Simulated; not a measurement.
**Run report: SiSClF$_{2}$, molecular dynamics**

- system: SiSClF$_{2}$, multiplicity 2, SMILES F[Si](F)([S])Cl
- method: UKS PBE-d4/6-31G*

The geometry comes from this level: PBE0-D4/def2-TZVP. Figures and captions count atoms from 1; the log counts them from 0 in places.

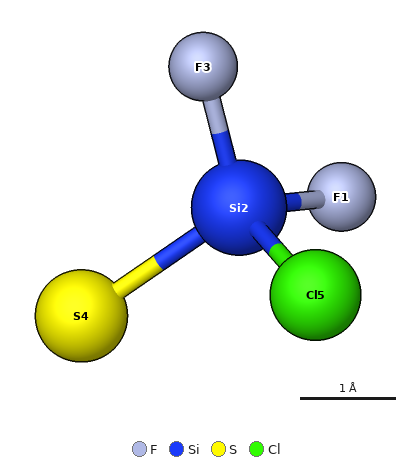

Figure 1. The structure as given in the input (ball-and-stick view, seen at a tilt; atoms are numbered from 1 in the order of the input). Bond lengths as drawn: Cl–Si 2.02 Å, F–Si 1.58 Å and S–Si 2.09 Å.

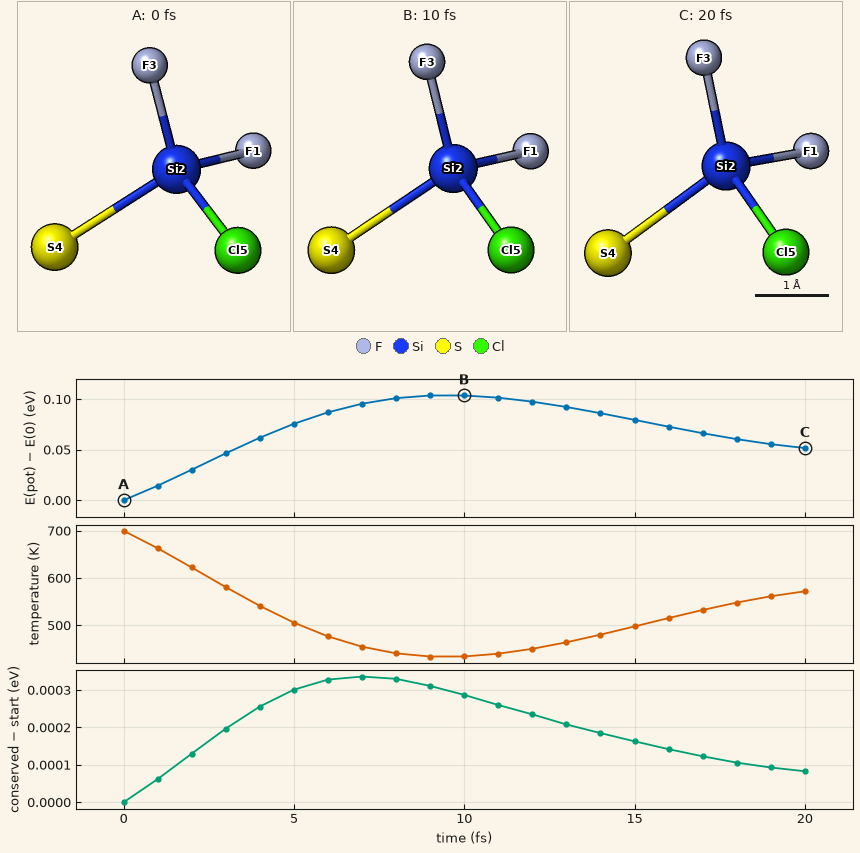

Figure 2. Frames of the molecular dynamics (ball-and-stick, seen at a tilt) above the curves, on which the letters mark them. The trajectory kept here has 21 frames over 20 fs. The temperature starts at 700 K, ranges from 434 to 700 K and averages 500 K over the second half. The potential energy ends 0.052 eV above its first value. The conserved quantity stays within 0.00034 eV. After an unweighted best fit of the last frame on the first, the root-mean-square displacement is 0.09 Å.

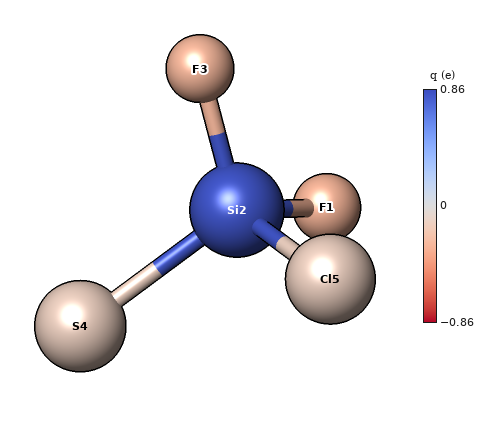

Figure 3. Mulliken charges, as the colour of each atom (ball-and-stick view, seen at a tilt; atoms are numbered from 1 in the order of the input). By element: F −0.29 to −0.28, Si +0.82, S −0.12 and Cl −0.13 e.

The input that produced these results follows, with the program's output.

### The input
```yaml
crystal:
  periodic: [false, false, false]
  atoms:
    - {symbol: F, position_ang: [0.138916, -0.249718, 1.614786]}
    - {symbol: Si, position_ang: [0.063925, -0.093862, 0.048637]}
    - {symbol: F, position_ang: [1.086455, -1.144858, -0.528054]}
    - {symbol: S, position_ang: [-1.870534, -0.354872, -0.697755]}
    - {symbol: Cl, position_ang: [0.631139, 1.769711, -0.479012]}
basis:
  gaussian: {orbitals: "6-31G*"}
magnetization: {spin_polarized: true, initial_magnetization: 1}
hamiltonian: {xc: {name: PBE}, dispersion: d4}
md: {timestep: 1 fs, n_steps: 20, ensemble: nvt_nose_hoover, temperature: 700, initial_velocities: maxwell_boltzmann, seed: 781}
```

Run as:
```bash
dft run in.yaml --threads 4 --pin off --events-out ev --progress --plain --max-ram 10444MiB
```

### What the program printed
```
Functional definition: PBE
  name "PBE"
  cite "Perdew, Burke & Ernzerhof, Phys. Rev. Lett. 77, 3865 (1996) doi:10.1103/PhysRevLett.77.3865"
  parent pbe
  parameter kappa = 0.804
  parameter beta = 0.06672455060314922
  exchange = pbe_x(kappa = kappa, mu = beta*pi^2/3)
  correlation = pbe_c(beta = beta)
891 factors; their error is unknown
mean field evaluation 1: about -36650.7137 eV, gradient 2.9e1 eV
mean field evaluation 2: about -36640.2631 eV, gradient 6.4e1 eV
mean field evaluation 4: about -36653.2146 eV, gradient 2.0e0 eV
mean field evaluation 8: about -36653.2412 eV, gradient 1.9e-1 eV
mean field evaluation 16: about -36653.1780 eV, gradient 4.4e-4 eV
mean field evaluation 32: about -36653.0610 eV, gradient 2.6e0 eV
mean field -36653.17799516 eV, -1346.9794469059 hartree, gradient 7.4e-6 eV, S^2 0.752146; 3 other end points of the search recorded, 0 dependent functions left out
the calculation of the forces begins
reference -36653.17802933 eV, -1346.9794481616 hartree; 33, 32 occupied and 54, 55 virtual orbitals, 891 factors
md step     0: t =     0.00 fs  T =   700.0 K  F+E_penalty+E_count = -36653.35353618 eV  E_kin = 0.271446 eV  conserved = -36653.08209018 eV  (104 SCF iters)
these checks for a lower state are left out or cut short: starts, cluster_reference, orbital_swaps, neighbouring_geometries, increment
891 factors; their error is unknown
mean field -36653.16340475 eV, -1346.9789107180 hartree, gradient 5.4e-6 eV, S^2 0.752150; 0 other end points of the search recorded, 0 dependent functions left out
[... from here on the field's lines of each further geometry are left out, up to the last ...]
md step     1: t =     1.00 fs  T =   663.1 K  F+E_penalty+E_count = -36653.33915970 eV  E_kin = 0.257132 eV  conserved = -36653.08202829 eV  (57 SCF iters)
md step     2: t =     2.00 fs  T =   622.4 K  F+E_penalty+E_count = -36653.32330850 eV  E_kin = 0.241352 eV  conserved = -36653.08196003 eV  (60 SCF iters)
md step     3: t =     3.00 fs  T =   580.8 K  F+E_penalty+E_count = -36653.30710217 eV  E_kin = 0.225221 eV  conserved = -36653.08189266 eV  (56 SCF iters)
md step     4: t =     4.00 fs  T =   541.1 K  F+E_penalty+E_count = -36653.29163446 eV  E_kin = 0.209827 eV  conserved = -36653.08183363 eV  (56 SCF iters)
md step     5: t =     5.00 fs  T =   505.7 K  F+E_penalty+E_count = -36653.27785870 eV  E_kin = 0.196119 eV  conserved = -36653.08178862 eV  (56 SCF iters)
md step     6: t =     6.00 fs  T =   476.6 K  F+E_penalty+E_count = -36653.26649739 eV  E_kin = 0.184816 eV  conserved = -36653.08176215 eV  (57 SCF iters)
md step     7: t =     7.00 fs  T =   454.8 K  F+E_penalty+E_count = -36653.25798607 eV  E_kin = 0.176355 eV  conserved = -36653.08175359 eV  (56 SCF iters)
md step     8: t =     8.00 fs  T =   440.7 K  F+E_penalty+E_count = -36653.25247139 eV  E_kin = 0.170886 eV  conserved = -36653.08176050 eV  (56 SCF iters)
md step     9: t =     9.00 fs  T =   434.0 K  F+E_penalty+E_count = -36653.24984883 eV  E_kin = 0.168309 eV  conserved = -36653.08177862 eV  (56 SCF iters)
md step    10: t =    10.00 fs  T =   434.1 K  F+E_penalty+E_count = -36653.24982925 eV  E_kin = 0.168342 eV  conserved = -36653.08180302 eV  (56 SCF iters)
md step    11: t =    11.00 fs  T =   439.9 K  F+E_penalty+E_count = -36653.25201401 eV  E_kin = 0.170589 eV  conserved = -36653.08182984 eV  (58 SCF iters)
md step    12: t =    12.00 fs  T =   450.3 K  F+E_penalty+E_count = -36653.25595756 eV  E_kin = 0.174612 eV  conserved = -36653.08185538 eV  (44 SCF iters)
md step    13: t =    13.00 fs  T =   464.1 K  F+E_penalty+E_count = -36653.26121626 eV  E_kin = 0.179964 eV  conserved = -36653.08188156 eV  (44 SCF iters)
md step    14: t =    14.00 fs  T =   480.2 K  F+E_penalty+E_count = -36653.26735907 eV  E_kin = 0.186219 eV  conserved = -36653.08190508 eV  (43 SCF iters)
md step    15: t =    15.00 fs  T =   497.6 K  F+E_penalty+E_count = -36653.27398337 eV  E_kin = 0.192975 eV  conserved = -36653.08192726 eV  (43 SCF iters)
md step    16: t =    16.00 fs  T =   515.4 K  F+E_penalty+E_count = -36653.28070770 eV  E_kin = 0.199849 eV  conserved = -36653.08194797 eV  (43 SCF iters)
md step    17: t =    17.00 fs  T =   532.5 K  F+E_penalty+E_count = -36653.28717262 eV  E_kin = 0.206482 eV  conserved = -36653.08196704 eV  (42 SCF iters)
md step    18: t =    18.00 fs  T =   548.1 K  F+E_penalty+E_count = -36653.29304478 eV  E_kin = 0.212541 eV  conserved = -36653.08198358 eV  (43 SCF iters)
md step    19: t =    19.00 fs  T =   561.5 K  F+E_penalty+E_count = -36653.29802814 eV  E_kin = 0.217729 eV  conserved = -36653.08199746 eV  (41 SCF iters)
the calculation of the forces begins
reference -36653.12641998 eV, -1346.9775515529 hartree; 33, 32 occupied and 54, 55 virtual orbitals, 891 factors
891 factors; their error is unknown
mean field evaluation 288: about -36653.1264 eV, gradient 1.0e-5 eV
mean field -36653.12638595 eV, -1346.9775503025 hartree, gradient 5.3e-6 eV, S^2 0.752210; 4 other end points of the search recorded, 0 dependent functions left out
the calculation of the forces begins
reference -36653.12641998 eV, -1346.9775515529 hartree; 33, 32 occupied and 54, 55 virtual orbitals, 891 factors
md step    20: t =    20.00 fs  T =   572.0 K  F+E_penalty+E_count = -36653.30187421 eV  E_kin = 0.221798 eV  conserved = -36653.08200684 eV  (76 SCF iters)
Total energy: -36653.30190824 eV, -1346.9840006274 hartree
Atom 0 at     0.188515    -0.199908     1.660258 Å, force    -0.098497    -0.244462    -0.991932 eV/Å
Atom 1 at     0.082379    -0.142911     0.023655 Å, force    -0.010823    -1.105143     1.450176 eV/Å
Atom 2 at     1.186168    -1.203135    -0.515154 Å, force    -0.510560     0.333743     0.082719 eV/Å
Atom 3 at    -1.881806    -0.264026    -0.724147 Å, force     0.132000    -0.259848    -0.016938 eV/Å
Atom 4 at     0.546694     1.730949    -0.466634 Å, force     0.487881     1.275710    -0.524025 eV/Å
Dipole moment:    -0.054250     0.016729    -0.095480 e Å
```

### Trajectory as extended XYZ (Å, eV, eV/Å), 21 frames, from step=0 to step=20
```
5
Properties=species:S:1:pos:R:3:forces:R:3 step=0 time_fs=0.0 energy=-36653.35354 temperature=700.0
F     0.1389   -0.2497    1.6148    0.0611  -0.0699   1.2582
Si    0.0639   -0.0939    0.0486   -0.7344   0.2116  -0.4131
F     1.0865   -1.1449   -0.5281    0.8371  -0.8030  -0.4965
S    -1.8705   -0.3549   -0.6978   -0.3231   0.0228  -0.1523
Cl    0.6311    1.7697   -0.4790    0.1593   0.6385  -0.1963
5
Properties=species:S:1:pos:R:3:forces:R:3 step=1 time_fs=1.0 energy=-36653.33916 temperature=663.1
F     0.1411   -0.2464    1.6097    0.0722  -0.1018   1.5193
Si    0.0681   -0.0927    0.0494   -0.8761   0.0447  -0.6343
F     1.0895   -1.1459   -0.5259    0.8287  -0.7969  -0.4990
S    -1.8710   -0.3501   -0.6989   -0.2603   0.0138  -0.1285
Cl    0.6255    1.7633   -0.4770    0.2355   0.8401  -0.2575
5
Properties=species:S:1:pos:R:3:forces:R:3 step=2 time_fs=2.0 energy=-36653.32331 temperature=622.4
F     0.1433   -0.2431    1.6054    0.0812  -0.1305   1.7446
Si    0.0719   -0.0915    0.0500   -0.9904  -0.1485  -0.8288
F     1.0930   -1.1473   -0.5241    0.7995  -0.7695  -0.4896
S    -1.8715   -0.3454   -0.7002   -0.2014   0.0039  -0.1060
Cl    0.6199    1.7571   -0.4750    0.3111   1.0446  -0.3202
5
Properties=species:S:1:pos:R:3:forces:R:3 step=3 time_fs=3.0 energy=-36653.30710 temperature=580.8
F     0.1455   -0.2399    1.6020    0.0878  -0.1551   1.9227
Si    0.0754   -0.0904    0.0502   -1.0772  -0.3643  -0.9846
F     1.0969   -1.1492   -0.5224    0.7512  -0.7228  -0.4694
S    -1.8721   -0.3407   -0.7014   -0.1470  -0.0069  -0.0853
Cl    0.6144    1.7512   -0.4731    0.3851   1.2490  -0.3834
5
Properties=species:S:1:pos:R:3:forces:R:3 step=4 time_fs=4.0 energy=-36653.29163 temperature=541.1
F     0.1478   -0.2368    1.5995    0.0917  -0.1749   2.0443
Si    0.0785   -0.0894    0.0502   -1.1371  -0.5971  -1.0912
F     1.1012   -1.1514   -0.5211    0.6866  -0.6593  -0.4400
S    -1.8728   -0.3360   -0.7027   -0.0978  -0.0187  -0.0668
Cl    0.6090    1.7456   -0.4714    0.4566   1.4500  -0.4462
5
Properties=species:S:1:pos:R:3:forces:R:3 step=5 time_fs=5.0 energy=-36653.27786 temperature=505.7
F     0.1502   -0.2338    1.5981    0.0929  -0.1893   2.1023
Si    0.0812   -0.0886    0.0497   -1.1713  -0.8402  -1.1410
F     1.1058   -1.1539   -0.5199    0.6085  -0.5824  -0.4033
S    -1.8735   -0.3312   -0.7040   -0.0542  -0.0314  -0.0507
Cl    0.6037    1.7405   -0.4697    0.5242   1.6433  -0.5074
5
Properties=species:S:1:pos:R:3:forces:R:3 step=6 time_fs=6.0 energy=-36653.26650 temperature=476.6
F     0.1526   -0.2308    1.5978    0.0911  -0.1984   2.0938
Si    0.0835   -0.0881    0.0489   -1.1817  -1.0856  -1.1300
F     1.1107   -1.1567   -0.5190    0.5201  -0.4956  -0.3613
S    -1.8742   -0.3265   -0.7053   -0.0162  -0.0450  -0.0370
Cl    0.5986    1.7357   -0.4682    0.5867   1.8246  -0.5655
5
Properties=species:S:1:pos:R:3:forces:R:3 step=7 time_fs=7.0 energy=-36653.25799 temperature=454.8
F     0.1550   -0.2280    1.5985    0.0866  -0.2023   2.0196
Si    0.0854   -0.0879    0.0477   -1.1701  -1.3246  -1.0587
F     1.1159   -1.1598   -0.5182    0.4247  -0.4025  -0.3160
S    -1.8749   -0.3218   -0.7066    0.0160  -0.0595  -0.0259
Cl    0.5936    1.7315   -0.4668    0.6428   1.9889  -0.6190
5
Properties=species:S:1:pos:R:3:forces:R:3 step=8 time_fs=8.0 energy=-36653.25247 temperature=440.7
F     0.1575   -0.2253    1.6002    0.0795  -0.2018   1.8842
Si    0.0869   -0.0882    0.0461   -1.1386  -1.5481  -0.9314
F     1.1213   -1.1631   -0.5176    0.3253  -0.3066  -0.2691
S    -1.8755   -0.3172   -0.7079    0.0427  -0.0747  -0.0174
Cl    0.5888    1.7278   -0.4656    0.6911   2.1311  -0.6663
5
Properties=species:S:1:pos:R:3:forces:R:3 step=9 time_fs=9.0 energy=-36653.24985 temperature=434.0
F     0.1600   -0.2226    1.6030    0.0699  -0.1979   1.6957
Si    0.0881   -0.0891    0.0442   -1.0892  -1.7471  -0.7561
F     1.1269   -1.1665   -0.5171    0.2248  -0.2110  -0.2224
S    -1.8762   -0.3125   -0.7093    0.0642  -0.0905  -0.0112
Cl    0.5842    1.7247   -0.4646    0.7303   2.2464  -0.7060
5
Properties=species:S:1:pos:R:3:forces:R:3 step=10 time_fs=10.0 energy=-36653.24983 temperature=434.1
F     0.1626   -0.2201    1.6065    0.0581  -0.1920   1.4644
Si    0.0888   -0.0905    0.0420   -1.0238  -1.9131  -0.5433
F     1.1326   -1.1701   -0.5168    0.1254  -0.1184  -0.1771
S    -1.8769   -0.3079   -0.7106    0.0809  -0.1068  -0.0073
Cl    0.5798    1.7222   -0.4638    0.7595   2.3304  -0.7368
5
Properties=species:S:1:pos:R:3:forces:R:3 step=11 time_fs=11.0 energy=-36653.25201 temperature=439.9
F     0.1652   -0.2177    1.6108    0.0445  -0.1854   1.2019
Si    0.0892   -0.0926    0.0397   -0.9447  -2.0390  -0.3047
F     1.1384   -1.1737   -0.5165    0.0294  -0.0314  -0.1343
S    -1.8775   -0.3033   -0.7119    0.0933  -0.1234  -0.0053
Cl    0.5755    1.7203   -0.4632    0.7776   2.3793  -0.7576
5
Properties=species:S:1:pos:R:3:forces:R:3 step=12 time_fs=12.0 energy=-36653.25596 temperature=450.3
F     0.1678   -0.2153    1.6158    0.0294  -0.1796   0.9200
Si    0.0893   -0.0954    0.0372   -0.8540  -2.1192  -0.0524
F     1.1441   -1.1773   -0.5163   -0.0617   0.0483  -0.0947
S    -1.8781   -0.2987   -0.7133    0.1020  -0.1403  -0.0050
Cl    0.5715    1.7191   -0.4628    0.7843   2.3907  -0.7679
5
Properties=species:S:1:pos:R:3:forces:R:3 step=13 time_fs=13.0 energy=-36653.26122 temperature=464.1
F     0.1704   -0.2131    1.6211    0.0132  -0.1755   0.6301
Si    0.0891   -0.0990    0.0348   -0.7539  -2.1498   0.2023
F     1.1499   -1.1809   -0.5161   -0.1464   0.1193  -0.0589
S    -1.8787   -0.2942   -0.7146    0.1078  -0.1570  -0.0060
Cl    0.5677    1.7185   -0.4626    0.7794   2.3631  -0.7674
5
Properties=species:S:1:pos:R:3:forces:R:3 step=14 time_fs=14.0 energy=-36653.26736 temperature=480.2
F     0.1730   -0.2109    1.6269   -0.0037  -0.1744   0.3420
Si    0.0886   -0.1032    0.0324   -0.6469  -2.1296   0.4495
F     1.1555   -1.1845   -0.5160   -0.2239   0.1805  -0.0272
S    -1.8793   -0.2897   -0.7160    0.1113  -0.1736  -0.0080
Cl    0.5642    1.7186   -0.4626    0.7631   2.2971  -0.7564
5
Properties=species:S:1:pos:R:3:forces:R:3 step=15 time_fs=15.0 energy=-36653.27398 temperature=497.6
F     0.1757   -0.2089    1.6328   -0.0209  -0.1766   0.0642
Si    0.0879   -0.1082    0.0301   -0.5356  -2.0593   0.6812
F     1.1611   -1.1879   -0.5159   -0.2932   0.2314   0.0005
S    -1.8798   -0.2853   -0.7173    0.1135  -0.1898  -0.0105
Cl    0.5608    1.7193   -0.4628    0.7362   2.1943  -0.7354
5
Properties=species:S:1:pos:R:3:forces:R:3 step=16 time_fs=16.0 energy=-36653.28071 temperature=515.4
F     0.1783   -0.2069    1.6387   -0.0380  -0.1828  -0.1968
Si    0.0870   -0.1140    0.0281   -0.4228  -1.9416   0.8913
F     1.1665   -1.1913   -0.5158   -0.3541   0.2718   0.0241
S    -1.8802   -0.2809   -0.7187    0.1151  -0.2054  -0.0131
Cl    0.5576    1.7206   -0.4632    0.6997   2.0580  -0.7055
5
Properties=species:S:1:pos:R:3:forces:R:3 step=17 time_fs=17.0 energy=-36653.28717 temperature=532.5
F     0.1809   -0.2050    1.6445   -0.0546  -0.1928  -0.4358
Si    0.0860   -0.1203    0.0264   -0.3112  -1.7811   1.0754
F     1.1718   -1.1945   -0.5157   -0.4061   0.3017   0.0438
S    -1.8807   -0.2766   -0.7200    0.1170  -0.2203  -0.0154
Cl    0.5546    1.7225   -0.4638    0.6550   1.8925  -0.6680
5
Properties=species:S:1:pos:R:3:forces:R:3 step=18 time_fs=18.0 energy=-36653.29304 temperature=548.1
F     0.1835   -0.2032    1.6501   -0.0704  -0.2067  -0.6494
Si    0.0848   -0.1273    0.0250   -0.2037  -1.5836   1.2308
F     1.1768   -1.1975   -0.5155   -0.4495   0.3216   0.0599
S    -1.8811   -0.2723   -0.7214    0.1199  -0.2344  -0.0171
Cl    0.5518    1.7249   -0.4646    0.6036   1.7031  -0.6243
5
Properties=species:S:1:pos:R:3:forces:R:3 step=19 time_fs=19.0 energy=-36653.29803 temperature=561.5
F     0.1860   -0.2015    1.6554   -0.0851  -0.2241  -0.8352
Si    0.0836   -0.1349    0.0241   -0.1028  -1.3559   1.3559
F     1.1816   -1.2004   -0.5154   -0.4841   0.3320   0.0728
S    -1.8815   -0.2681   -0.7228    0.1247  -0.2476  -0.0177
Cl    0.5492    1.7277   -0.4655    0.5474   1.4955  -0.5758
5
Properties=species:S:1:pos:R:3:forces:R:3 step=20 time_fs=20.0 energy=-36653.30187 temperature=572.0
F     0.1885   -0.1999    1.6603   -0.0985  -0.2445  -0.9919
Si    0.0824   -0.1429    0.0237   -0.0108  -1.1051   1.4502
F     1.1862   -1.2031   -0.5152   -0.5106   0.3337   0.0827
S    -1.8818   -0.2640   -0.7241    0.1320  -0.2598  -0.0169
Cl    0.5467    1.7309   -0.4666    0.4879   1.2757  -0.5240
```

### Summary

```tsv
quantity	value
outcome	finished
mean temperature over the second half	500 K
trajectory	20 steps, 20 fs
ensemble	nvt_nose_hoover
temperature in the input	700 K
time step	1 fs
potential energy (last step)	−36653.3019 eV
mean-field energy (last step)	−36653.1264 eV
dispersion energy (last step)	−0.1755 eV
⟨S²⟩ (last step)	0.752
SCF solution under orbital rotations (last step)	stable
largest force (length of the vector) (last step)	1.823 eV/Å
dipole moment (last step)	0.53 D
hardware	4 threads of Arm Neoverse V1, 23 GiB of memory available, shared host
wall time	43 s (CPU time 2.7 min)
peak memory	0.37 GiB
```

### Remarks

So short a trajectory is not equilibrated.
